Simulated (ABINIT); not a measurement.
# Electron bands of BaS

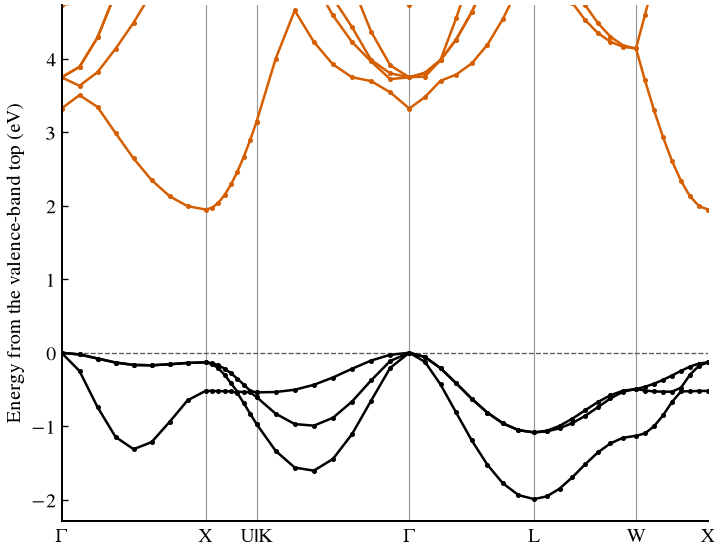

BaS (space group Fm3̄m, No. 225), with a = 6.388 Å. The plot shows bands computed with LDA in ABINIT (a plane-wave cutoff of 571 eV). Dots are the computed points. Zero is the top of the valence band.

On the lines shown, the highest filled state is at Γ, the lowest empty one at X. That makes an indirect gap of 1.95 eV. Vertical transitions start at 2.08 eV, at X. The top valence bands (3 of them) reach down to −2.0 eV. Gaps from LDA tend to fall short of measured ones, often by a third or more. The run leaves out spin–orbit coupling, which splits some of these bands by up to a few tenths of an eV.

| point | highest filled (eV) | lowest empty (eV) | difference (eV) |
| --- | --- | --- | --- |
| Γ | 0.00 | 3.32 | 3.32 |
| X | −0.13 | 1.95 | 2.08 |
| U | −0.54 | 3.14 | 3.68 |
| K | −0.54 | 3.14 | 3.68 |
| L | −1.08 | 5.43 | 6.52 |
| W | −0.49 | 4.14 | 4.63 |

Some of these levels lie outside the frame of the plot.

Wall times in the study that this comes from, which may hold more runs than are used here (ABINIT, LDA, BaS, 2 atoms, cutoff 21 Ha), all on 4 MPI ranks of Arm Neoverse N1, shared host:

| run | k-mesh | wall time |
| --- | --- | --- |
| SCF | 6×6×6 | 8.4 s |
| bands | – | 13 s |

Each time is that of one step. Some steps read the files of earlier runs, which need not all be listed here.
